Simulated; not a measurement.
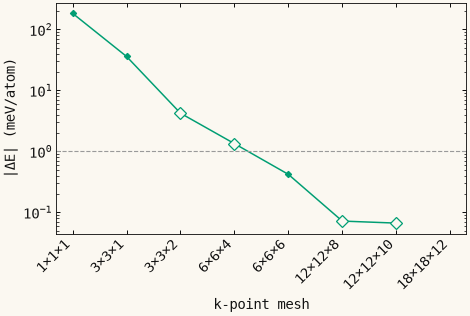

Convergence test: the k-point mesh is varied and all else is held.
Sc2Al (P6_3/mmc, 6 atoms in the cell); DFT r2SCAN, scalar-relativistic, plane waves, PAW; cutoff 500 eV, Gaussian smearing of 0.1 eV.
ΔE is the free energy less its value at the densest setting, 18×18×12.
Dashed lines or grey bands mark the tolerance: 1 meV/atom.
On logarithmic panels, open markers lie below the reference value and filled ones above.

Q: What is enough for the free energy to 1 meV/atom?

A: The free energy is within 1 meV/atom of the densest setting's value from 6×6×6 on. It is off by 180 meV/atom at 1×1×1, 4.2 meV/atom at 3×3×2 and 1.3 meV/atom at 6×6×4 (on both sides of it). The system is metallic at this level.

Run times: 8 timed runs behind this (r2SCAN single point) took 5 s to 2.3 min of wall time each (median 25 s), on one thread of Intel Xeon Platinum 8259CL (Skylake/Cascade Lake). Shared hosts; development build.
